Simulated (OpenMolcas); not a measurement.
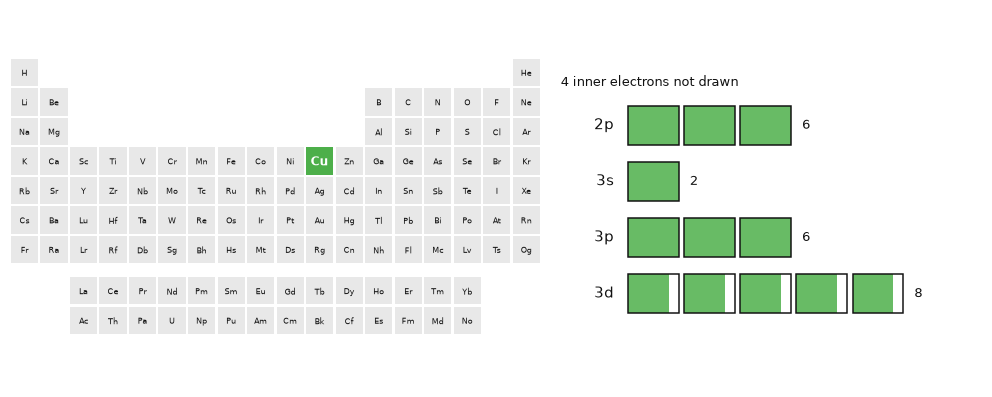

Left, the place of copper in the periodic table; right, the outer shells of the leading configuration of the lowest level: a box for each of the 2l + 1 orbitals, shaded by the share of the shell that is filled, with the electron count at the right.

Cu³⁺: multiconfigurational calculation

- system: Cu³⁺, among 6 point charges of −1.43 e at 1.82 Å, octahedron (Oh), whose field is part of the energies.
- method: state-averaged CASSCF, active space 8 electrons in the shell 3d, basis ANO-RCC-VTZP, DKH2 scalar Hamiltonian, spin-orbit coupling by RASSI with atomic mean-field integrals (OpenMolcas)

**The input**
```
&GATEWAY
Coord
1

Cu 0.0 0.0 0.0
Basis=ANO-RCC-VTZP
Group=XYZ
NoMove
AngMom=0.0 0.0 0.0
AMFI
XField
3 Angstrom 0
1.820000 0.000000 0.000000 -1.430000
0.000000 1.820000 0.000000 -1.430000
0.000000 0.000000 1.820000 -1.430000
&SEWARD
&RASSCF
FileOrb=start.orb
Symmetry=1
Spin=3
nActEl=8 0 0
Inactive=3 6
Ras2=5 0
CIRoot=10 10 1
SDav=10
CIMx=300
Iter=120 100
PrWF=0.3
OrbListing=Nothing
MaxOrb=0
>>> COPY $Project.JobIph JOB001
&RASSCF
FileOrb=start.orb
Symmetry=1
Spin=1
nActEl=8 0 0
Inactive=3 6
Ras2=5 0
CIRoot=15 15 1
SDav=15
CIMx=300
Iter=120 100
PrWF=0.3
OrbListing=Nothing
MaxOrb=0
>>> COPY $Project.JobIph JOB002
&RASSI
NrOfJobIphs=2 10 15
1 2 3 4 5 6 7 8 9 10
1 2 3 4 5 6 7 8 9 10 11 12 13 14 15
IphNames
JOB001
JOB002
EJob
SpinOrbit
DIPRint=1.0
SOCoupling=1000.0
Subsets=2
Property=9
'ANGMOM' 1 'ANGMOM' 2 'ANGMOM' 3 'MLTPL  1' 1 'MLTPL  1' 2 'MLTPL  1' 3
'AMFI' 1 'AMFI' 2 'AMFI' 3
SOProperty=3
'ANGMOM' 1 'ANGMOM' 2 'ANGMOM' 3
```

The file start.orb holds starting orbitals from an earlier step. A driver script formed the levels outside the program, from RASSI's spin-orbit matrix and the active-space energies, averaged over the components of each term or state.

Hardware: 1 CPU thread, shared host.

**The program's output (extracts)**
```
--- SEWARD ---
Basis set label: CU.ANO-RCC...6S5P3D2F1G.

      Electronic valence basis set:
      ------------------
      Associated Effective Charge  29.000000 au
      Associated Actual Charge     29.000000 au
      Nuclear Model: Point charge

      Shell  nPrim  nBasis  Cartesian Spherical Contaminant
         s      21       6        X
         p      15       5        X
         d      10       3                 X
         f       6       2                 X
         g       4       1                 X
                  Relativistic Douglas-Kroll-Hess integrals:
                    - DKH order of Hamiltonian: 2
                    - DKH order of Properties : 0
                  Atomic mean-field integrals
--- RASSCF ---
Wave function specifications:
      -----------------------------

      Number of closed shell electrons          18
      Number of electrons in active shells       8
      Max number of holes in RAS1 space          0
      Max nr of electrons in RAS3 space          0
      Number of inactive orbitals                9
      Number of active orbitals                  5
      Number of secondary orbitals              45
      Spin quantum number                      1.0
      State symmetry                             1
Orbital specifications:
      -----------------------

      Symmetry species                           1   2
                                                ag  au
      Frozen orbitals                            0   0
      Inactive orbitals                          3   6
      Active orbitals                            5   0
      RAS1 orbitals                              0   0
      RAS2 orbitals                              5   0
      RAS3 orbitals                              0   0
      Secondary orbitals                        22  23
      Deleted orbitals                           0   0
      Number of basis functions                 30  29
      Number of CSFs                            10
      Number of root(s) required                10
      Iter CI   SX   CI       RASSCF       Energy    max ROT     max BLB   max BLB  Level Ln srch  Step   QN
          iter iter root      energy       change     param      element    value   shift minimum  type update
 Nr of preliminary CI iterations:   1
      Total energies have been shifted. Add                -1000.00 au
        1   1    9    0  -657.96119277    0.00E+00  -1.58E-01*   8  16 1  7.73E-01*  0.00   0.00    SX    NO
        2   1   10    0  -658.32077900   -3.60E-01*  5.58E-02    4  10 2  4.62E-01*  0.04   0.00    SX    NO
        3   1   10    0  -658.38536363   -6.46E-02*  5.52E-02    4  10 2 -2.70E-01*  0.00   0.00    SX    NO
        4   1   11    0  -658.41020540   -2.48E-02*  4.12E-02    4  10 2  2.11E-01*  0.00   0.00    SX    NO
        5   1   10    0  -658.42184119   -1.16E-02*  1.66E-02    4  10 2 -1.61E-01*  0.00   0.56    LS   YES
        6   1    9    0  -658.44014276   -1.83E-02* -2.31E-03    6  14 1  1.18E-02*  0.00   1.08    QN   YES
        7   1    7    0  -658.44027362   -1.31E-04*  3.72E-05    6  12 2  6.11E-04*  0.00   0.98    QN   YES
        8   1    5    0  -658.44027376   -1.48E-07*  4.96E-06    3  11 1 -6.96E-05   0.00   1.08    QN   YES
        9   1    4    0  -658.44027377   -1.98E-09  -6.10E-07    6  14 1  3.10E-06   0.00   1.06    QN   YES
      Convergence after  9 iterations
       10   1    4    0  -658.44027377   -1.55E-11  -6.10E-07    6  12 2 -1.45E-07   0.00   1.06    QN   YES
      Natural orbitals and occupation numbers for root  1
      sym 1:   2.000000   2.000000   1.000000   1.000000   2.000000
      Natural orbitals and occupation numbers for root  2
      sym 1:   1.142718   2.000000   1.142718   1.857282   1.857282
      Natural orbitals and occupation numbers for root  3
      sym 1:   2.000000   1.360028   1.360028   1.639972   1.639972
::    RASSCF root number  1 Total energy:  -1658.48325500
::    RASSCF root number  2 Total energy:  -1658.47301028
::    RASSCF root number  3 Total energy:  -1658.47301028
::    RASSCF root number  4 Total energy:  -1658.47301028
::    RASSCF root number  5 Total energy:  -1658.46492114
::    RASSCF root number  6 Total energy:  -1658.46492114
::    RASSCF root number  7 Total energy:  -1658.46492114
::    RASSCF root number  8 Total energy:  -1658.36856279
::    RASSCF root number  9 Total energy:  -1658.36856279
::    RASSCF root number 10 Total energy:  -1658.36856279
--- RASSCF ---
Wave function specifications:
      -----------------------------

      Number of closed shell electrons          18
      Number of electrons in active shells       8
      Max number of holes in RAS1 space          0
      Max nr of electrons in RAS3 space          0
      Number of inactive orbitals                9
      Number of active orbitals                  5
      Number of secondary orbitals              45
      Spin quantum number                      0.0
      State symmetry                             1
Orbital specifications:
      -----------------------

      Symmetry species                           1   2
                                                ag  au
      Frozen orbitals                            0   0
      Inactive orbitals                          3   6
      Active orbitals                            5   0
      RAS1 orbitals                              0   0
      RAS2 orbitals                              5   0
      RAS3 orbitals                              0   0
      Secondary orbitals                        22  23
      Deleted orbitals                           0   0
      Number of basis functions                 30  29
      Number of CSFs                            15
      Number of root(s) required                15
      Iter CI   SX   CI       RASSCF       Energy    max ROT     max BLB   max BLB  Level Ln srch  Step   QN
          iter iter root      energy       change     param      element    value   shift minimum  type update
 Nr of preliminary CI iterations:   1
      Total energies have been shifted. Add                -1000.00 au
        1   1    7    0  -658.34131837    0.00E+00   3.46E-03    6  14 1 -1.13E-02*  0.00   0.00    SX    NO
        2   1    9    0  -658.34141969   -1.01E-04*  1.41E-03    6  10 2 -8.76E-03*  0.00   0.00    SX    NO
        3   1    9    0  -658.34143494   -1.52E-05* -1.24E-03    6  10 2  5.72E-03*  0.00   0.00    SX    NO
        4   1    8    0  -658.34144397   -9.03E-06* -9.74E-04    6  10 2 -4.79E-03*  0.00   0.00    SX    NO
        5   1    8    0  -658.34144976   -5.79E-06*  4.32E-04    6  10 2  3.80E-03*  0.00   0.56    LS   YES
        6   1    5    0  -658.34146008   -1.03E-05*  2.31E-06    3  11 1  1.57E-05   0.00   1.00    QN   YES
        7   1    3    0  -658.34146008   -2.94E-10  -3.34E-07    3  11 1  4.02E-06   0.00   1.15    QN   YES
      Convergence after  7 iterations
        8   1    3    0  -658.34146008   -1.05E-11  -3.34E-07    3  11 1 -2.13E-07   0.00   1.15    QN   YES
      Natural orbitals and occupation numbers for root  1
      sym 1:   1.960102   1.853329   1.263067   1.263067   1.660436
      Natural orbitals and occupation numbers for root  2
      sym 1:   1.689142   1.988809   1.263067   1.263067   1.795916
      Natural orbitals and occupation numbers for root  3
      sym 1:   1.930907   1.697947   1.376259   1.481370   1.513517
::    RASSCF root number  1 Total energy:  -1658.39112365
::    RASSCF root number  2 Total energy:  -1658.39112365
::    RASSCF root number  3 Total energy:  -1658.38432837
::    RASSCF root number  4 Total energy:  -1658.38432837
::    RASSCF root number  5 Total energy:  -1658.38432837
::    RASSCF root number  6 Total energy:  -1658.34266043
::    RASSCF root number  7 Total energy:  -1658.34047422
::    RASSCF root number  8 Total energy:  -1658.34047422
::    RASSCF root number  9 Total energy:  -1658.34047422
::    RASSCF root number 10 Total energy:  -1658.33744498
::    RASSCF root number 11 Total energy:  -1658.33744498
::    RASSCF root number 12 Total energy:  -1658.33463836
::    RASSCF root number 13 Total energy:  -1658.33463836
::    RASSCF root number 14 Total energy:  -1658.33463836
::    RASSCF root number 15 Total energy:  -1658.14378071
--- RASSI ---
SPIN-FREE ENERGIES:
  (Shifted by EMIN (a.u.) =      -1658.4832550029)

 SF State       Relative EMIN(au)   Rel lowest level(eV)    D:o, cm**(-1)      L_eff

     1             0.0000000000        0.0000000000              0.0000         3.0
     2             0.0102447202        0.2787730389           2248.4562         3.0
     3             0.0102447202        0.2787730389           2248.4562         3.0
     4             0.0102447202        0.2787730389           2248.4562         3.0
     5             0.0183338621        0.4988898039           4023.8176         3.0
     6             0.0183338621        0.4988898039           4023.8176         3.0
     7             0.0183338621        0.4988898039           4023.8176         3.0
    11             0.0921313496        2.5070217399          20220.4940         2.1
    12             0.0921313496        2.5070217399          20220.4940         2.1
    13             0.0989266288        2.6919307069          21711.8854         2.0
    14             0.0989266288        2.6919307069          21711.8854         2.0
    15             0.0989266288        2.6919307069          21711.8854         2.0
    10             0.1146922095        3.1209340122          25172.0304         1.0
     8             0.1146922095        3.1209340122          25172.0304         1.0
     9             0.1146922095        3.1209340122          25172.0304         1.0
    16             0.1405945766        3.8257733291          30856.9429         4.0
    17             0.1427807861        3.8852631204          31336.7604         4.0
    18             0.1427807861        3.8852631204          31336.7604         4.0
    19             0.1427807861        3.8852631204          31336.7604         4.0
    20             0.1458100219        3.9676928251          32001.6008         4.0
    21             0.1458100219        3.9676928251          32001.6008         4.0
    22             0.1486166467        4.0440649749          32617.5837         4.0
    23             0.1486166467        4.0440649749          32617.5837         4.0
    24             0.1486166467        4.0440649749          32617.5837         4.0
    25             0.3394742933        9.2375661157          74505.9954         0.0
     Dipole printing threshold changed to   1.00000000E+00
Eigenvalues of complex Hamiltonian:
   -----------------------------------
  (Shifted by EMIN (a.u.) =      -1658.4832550029)

 SO State       Relative EMIN(au)   Rel lowest level(eV)    D:o, cm**(-1)     J-value

     1            -0.0026536764        0.0000000000              0.0000         2.9
     2            -0.0026536764        0.0000000000              0.0000         3.1
     3            -0.0026536764        0.0000000000              0.0000         3.0
     4             0.0060086187        0.2357130573           1901.1540         3.0
     5             0.0060086187        0.2357130573           1901.1540         3.2
     6             0.0071777847        0.2675276862           2157.7563         2.7
     7             0.0071777847        0.2675276862           2157.7563         3.3
     8             0.0071777847        0.2675276862           2157.7563         3.0
     9             0.0120898495        0.4011917781           3235.8299         2.3
    10             0.0120898495        0.4011917781           3235.8299         2.3
    11             0.0120898495        0.4011917781           3235.8299         2.3
    12             0.0121007924        0.4014895495           3238.2316         3.2
    13             0.0122772180        0.4062903341           3276.9525         2.4
    14             0.0172088218        0.5404861087           4359.3145         2.4
    15             0.0172088218        0.5404861087           4359.3145         2.6
    16             0.0172088218        0.5404861087           4359.3145         2.6
    17             0.0226241242        0.6878439955           5547.8360         1.7
    18             0.0226241242        0.6878439955           5547.8360         2.0
    19             0.0226241242        0.6878439955           5547.8360         2.0
    20             0.0238700333        0.7217469077           5821.2814         1.3
    21             0.0238700333        0.7217469077           5821.2814         2.0
    22             0.0912711407        2.5558244772          20614.1146         1.9
    23             0.0912711407        2.5558244772          20614.1146         1.2
    24             0.0970715054        2.7136604391          21887.1475         1.6
    25             0.0970715054        2.7136604391          21887.1475         1.5
    26             0.0970715054        2.7136604391          21887.1475         1.7
    27             0.1140973098        3.1769561796          25623.8797         2.0
    28             0.1140973098        3.1769561796          25623.8797         1.0
    29             0.1149748191        3.2008344245          25816.4707         1.8
    30             0.1149748191        3.2008344245          25816.4707         1.1
    31             0.1149748191        3.2008344245          25816.4707         1.8
    32             0.1167270077        3.2485139051          26201.0316         1.0
    33             0.1167270077        3.2485139051          26201.0316         0.6
    34             0.1167270077        3.2485139051          26201.0316         0.6
    35             0.1183095537        3.2915771745          26548.3603         0.0
    36             0.1407269636        3.9015859739          31468.4131         3.2
    37             0.1429054660        3.9608660459          31946.5391         1.6
    38             0.1429054660        3.9608660459          31946.5391         3.8
    39             0.1429054660        3.9608660459          31946.5391         3.8
    40             0.1459650609        4.0441218640          32618.0426         2.8
    41             0.1459650609        4.0441218640          32618.0426         3.5
Weights of the five most important spin-orbit-free states for each spin-orbit state.

 SO State  Total energy (au)           Spin-free states, spin, and weights
 -------------------------------------------------------------------------------------------------------
    1        -0.002654       1 1.0  0.8344    3 1.0  0.0784    2 1.0  0.0472    4 1.0  0.0345    7 1.0  0.0020
    2        -0.002654       1 1.0  0.8344    4 1.0  0.0800    2 1.0  0.0758    3 1.0  0.0043    6 1.0  0.0026
    3        -0.002654       1 1.0  0.8344    3 1.0  0.0774    4 1.0  0.0456    2 1.0  0.0371    7 1.0  0.0022
    4         0.006009       4 1.0  0.4133    3 1.0  0.2957    2 1.0  0.1256    6 1.0  0.0788    5 1.0  0.0679
    5         0.006009       2 1.0  0.4308    3 1.0  0.2607    4 1.0  0.1431    7 1.0  0.0921    5 1.0  0.0415
    6         0.007178       4 1.0  0.3893    2 1.0  0.2998    3 1.0  0.1105    6 1.0  0.0856    5 1.0  0.0782
    7         0.007178       4 1.0  0.3962    3 1.0  0.2741    2 1.0  0.1293    7 1.0  0.0838    5 1.0  0.0718
    8         0.007178       3 1.0  0.4150    2 1.0  0.3705    7 1.0  0.0801    6 1.0  0.0700    5 1.0  0.0496
    9         0.012090       4 1.0  0.3575    3 1.0  0.3497    1 1.0  0.1579    7 1.0  0.0585    5 1.0  0.0554
   10         0.012090       2 1.0  0.3504    4 1.0  0.3121    1 1.0  0.1579    6 1.0  0.0647    3 1.0  0.0569
   11         0.012090       2 1.0  0.3568    3 1.0  0.3127    1 1.0  0.1579    4 1.0  0.0498    6 1.0  0.0492
   12         0.012101       6 1.0  0.3330    7 1.0  0.3330    5 1.0  0.3330   16 0.0  0.0010    9 1.0  0.0000
```

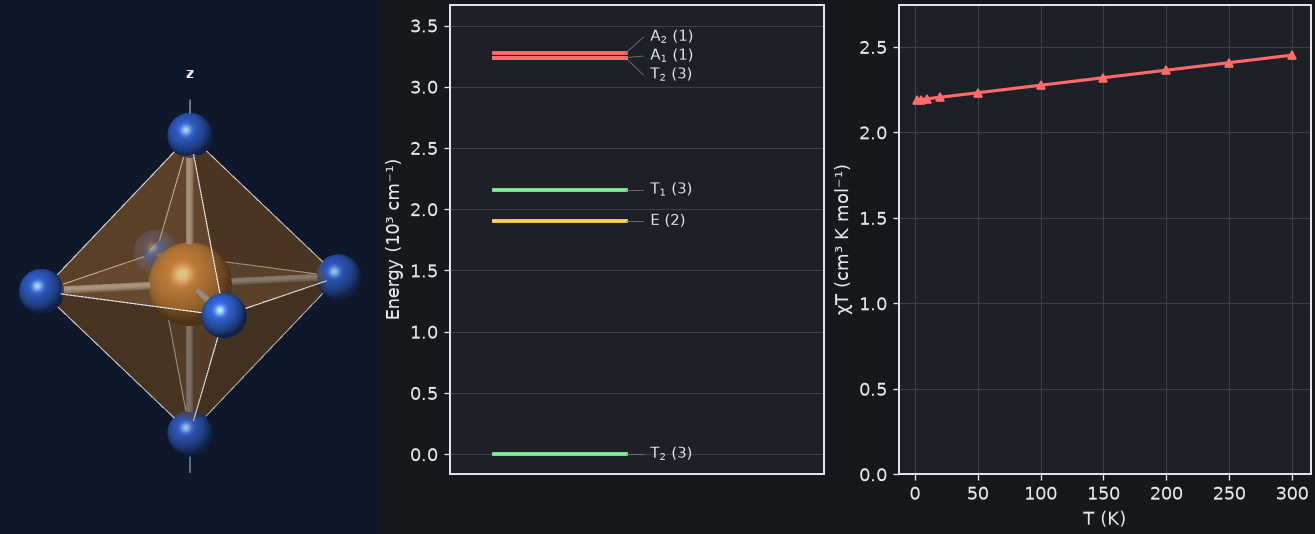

Cu³⁺ (3d⁸) among 6 point charges of −1.43 e at 1.82 Å, arranged as: octahedron (Oh), with its levels and susceptibility. Labels give the representation in O, Td, D4 or D3 as the site allows (double group for half-integer spin) where it could be assigned and, in brackets, the degeneracy; spin-free states, where drawn, share the zero of the spin-orbit levels. Powder susceptibility by Van Vleck's formula. The ground level is T₂, 3-fold degenerate, 100 % from states of spin multiplicity 3. The next level lies at 1,900 cm⁻¹ (E). χT is 2.19 cm³ K mol⁻¹ at 2 K and 2.45 at 300 K, an effective moment of 4.43 μB.

**Summary**

```tsv
quantity	value
outcome	converged
energy of the lowest spin-free term	−1658.48326 hartree
energy of the lowest spin-orbit level	−1658.48591 hartree
largest spread among components of a term	0.0 cm⁻¹
wall time	5.4 s
```

**Notes**

Without dynamic correlation the splittings between terms come out too large, often by 20 to 50 %. Limits: point charges lack covalency, field too small at true ligand charges.
